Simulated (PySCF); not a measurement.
## Run report: P2H4, single-point calculation

The run: single-point calculation of P2H4. Method and program: HSE12/def2-TZVP, RKS (PySCF 2.14.0).

The geometry comes from this level: GFN2-xTB.

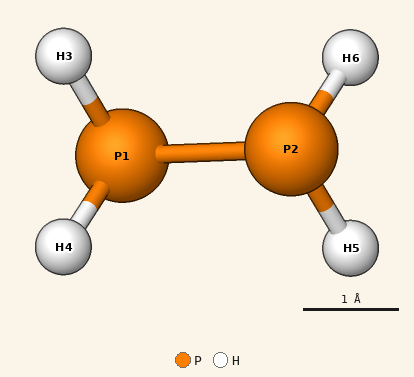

Fig. 1: The input geometry (ball-and-stick view, seen on its broad side; atoms are numbered from 1 in the order of the input).

Input (run.py)
```python
from pyscf import gto, dft

mol = gto.M(
    atom='''
P       -0.283120      -0.174900      -1.025310
P        0.283570       0.173040       1.022920
H       -1.638040       0.064280      -0.786220
H       -0.441740      -1.549570      -0.845880
H        1.639250      -0.062150       0.789640
H        0.440080       1.549300       0.844850
''',
    basis='def2-tzvp',
    max_memory=1860,
    spin=0,
    verbose=4,
)

myscf = dft.RKS(mol, xc='hse12')
myscf = myscf.density_fit(auxbasis='cc-pvtz-jkfit')
myscf.kernel()

e_tot = myscf.e_tot
print(f'total energy: {e_tot:.8f} hartree')
```

Launched with:
```bash
OMP_NUM_THREADS=1 python run.py
```

The program's output
```
PySCF version 2.14.0

[INPUT] num. atoms = 6
[INPUT] num. electrons = 34
[INPUT] charge = 0
[INPUT] spin (= nelec alpha-beta = 2S) = 0
[INPUT] symmetry False subgroup None
[INPUT] Mole.unit = angstrom
[INPUT] Symbol           X                Y                Z      unit          X                Y                Z       unit  Magmom
[INPUT]  1 P     -0.283120000000  -0.174900000000  -1.025310000000 AA   -0.535019260387  -0.330513099186  -1.937555092778 Bohr   0.0
[INPUT]  2 P      0.283570000000   0.173040000000   1.022920000000 AA    0.535869637143   0.326998208595   1.933038647340 Bohr   0.0
[INPUT]  3 H     -1.638040000000   0.064280000000  -0.786220000000 AA   -3.095446981083   0.121471595287  -1.485740473656 Bohr   0.0
[INPUT]  4 H     -0.441740000000  -1.549570000000  -0.845880000000 AA   -0.834767618265  -2.928262910842  -1.598481534247 Bohr   0.0
[INPUT]  5 H      1.639250000000  -0.062150000000   0.789640000000 AA    3.097733549693  -0.117446478642   1.492203337002 Bohr   0.0
[INPUT]  6 H      0.440080000000   1.549300000000   0.844850000000 AA    0.831630672899   2.927752684789   1.596535116339 Bohr   0.0

nuclear repulsion = 91.2097313913545
number of shells = 42
number of NR pGTOs = 158
number of NR cGTOs = 98
basis = def2-tzvp
ecp = {}

******** <class 'pyscf.df.df_jk.DFRKS'> ********
method = DFRKS
initial guess = minao
damping factor = 0
level_shift factor = 0
DIIS = <class 'pyscf.scf.diis.CDIIS'>
diis_start_cycle = 1
diis_space = 8
diis_damp = 0
SCF conv_tol = 1e-09
SCF conv_tol_grad = None
SCF max_cycles = 50
direct_scf = False
XC library pyscf.dft.libxc version 7.0.0
    S. Lehtola, C. Steigemann, M. J.T. Oliveira, and M. A.L. Marques.,  SoftwareX 7, 1–5 (2018)
XC functionals = hse12
radial grids:
    Treutler-Ahlrichs [JCP 102, 346 (1995); DOI:10.1063/1.469408] (M4) radial grids

becke partition: Becke, JCP 88, 2547 (1988); DOI:10.1063/1.454033
pruning grids: <function nwchem_prune>
grids dens level: 3
symmetrized grids: False
atomic radii adjust function: <function treutler_atomic_radii_adjust>
small_rho_cutoff = 0
Set gradient conv threshold to 3.16228e-05
Initial guess from minao.
tot grids = 77592
Create RSH-DF object <pyscf.df.df.DF object> for omega=-0.0978977840165
******** <class 'pyscf.df.df.DF'> ********
auxbasis = auxmol.basis = cc-pvtz-jkfit
init E= -684.873876528799
  HOMO = -0.260148678793609  LUMO = -0.0444723140656773  gap/eV = 5.86885
cycle= 1 E= -684.895976447729  delta_E= -0.0221  |g|= 0.133  |ddm|= 1.68
  HOMO = -0.229140210598382  LUMO = 0.0073577279715403  gap/eV = 6.43544
cycle= 2 E= -684.898760695307  delta_E= -0.00278  |g|= 0.0638  |ddm|= 0.235
  HOMO = -0.246261484744073  LUMO = -0.00647874654878401  gap/eV = 6.52482
cycle= 3 E= -684.899966099491  delta_E= -0.00121  |g|= 0.0305  |ddm|= 0.115
  HOMO = -0.243158963584584  LUMO = -0.00362871495975605  gap/eV = 6.51795
cycle= 4 E= -684.900206193762  delta_E= -0.00024  |g|= 0.00278  |ddm|= 0.0301
  HOMO = -0.243041637941257  LUMO = -0.00341832733491864  gap/eV = 6.52048
cycle= 5 E= -684.900208426002  delta_E= -2.23e-06  |g|= 0.00116  |ddm|= 0.0035
  HOMO = -0.243158127520859  LUMO = -0.00350212726541197  gap/eV = 6.52137
cycle= 6 E= -684.900208744543  delta_E= -3.19e-07  |g|= 2.91e-05  |ddm|= 0.000997
  HOMO = -0.243155648237114  LUMO = -0.00350167924118899  gap/eV = 6.52132
cycle= 7 E= -684.900208744794  delta_E= -2.51e-10  |g|= 1.76e-05  |ddm|= 4.8e-05
  HOMO = -0.243156156183698  LUMO = -0.00350138235272535  gap/eV = 6.52134
Extra cycle  E= -684.900208744755  delta_E= 3.87e-11  |g|= 2.08e-05  |ddm|= 3.87e-05
converged SCF energy = -684.900208744755
total energy: -684.90020874 hartree
```

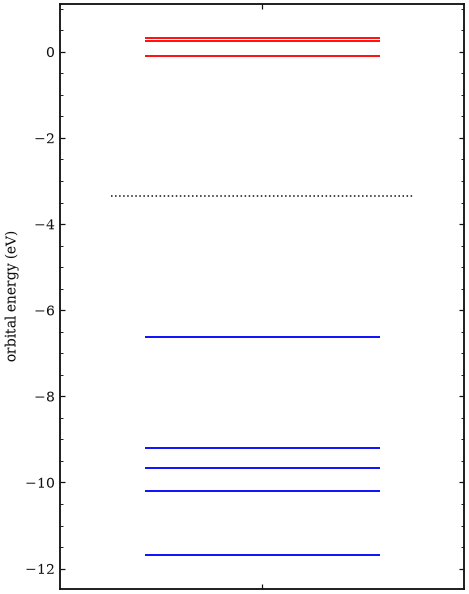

Fig. 2: Orbital energies near the frontier; the dotted line parts filled from empty levels, and levels within 0.02 eV of each other stand side by side. Highest filled −6.62 eV, lowest empty −0.10 eV, 6.52 eV apart.

Summary

- outcome: converged
- total energy: −684.900209 hartree
- basis functions: 98
- HOMO: −6.62 eV
- LUMO: −0.10 eV
- dipole moment: 0.00 D
- hardware: 1 thread of Arm Neoverse V2, 24 GiB of memory available, shared host
- wall time: 5.7 s
- peak memory: 0.4 GiB
